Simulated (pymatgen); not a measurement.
# SmCo₃B₂ with part of its Co replaced by Ni

SmCo₃B₂ (space group P6/mmm, No. 191), a = 5.110 Å and c = 2.995 Å. Kinematic patterns for neutrons of 1 Å, with 40 % of the Co atoms replaced at random by Ni. Each pattern is scaled to its strongest line.

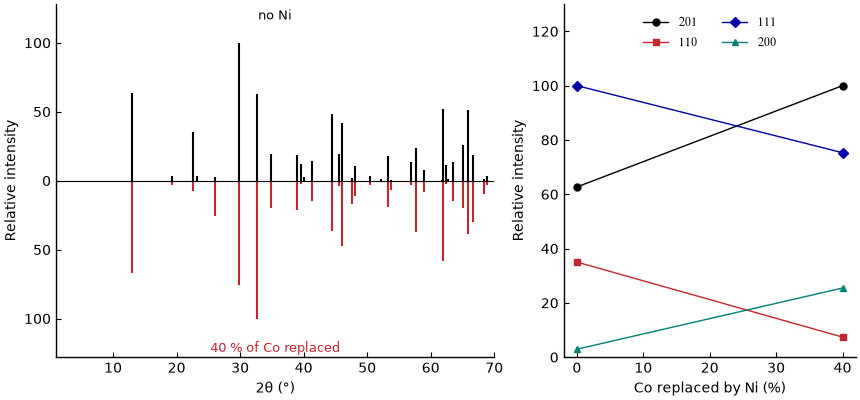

(201) at 32.63° changes most, from 63 % of the strongest line to 100 %. For neutrons Co has a scattering length of 2.5 fm and Ni one of 10.3 fm, so the site's average goes to 5.6 fm. The cell was kept fixed, so the lines stay where they are; in a real solid solution the lattice constants would change too and shift them.

Unless a measurement is named, the values are calculated.

Run times and hardware (pymatgen, neutron powder pattern, SmCo3B2): 2 runs, 2.5 to 2.6 s each, on 1 thread of Arm Neoverse N1, shared host.
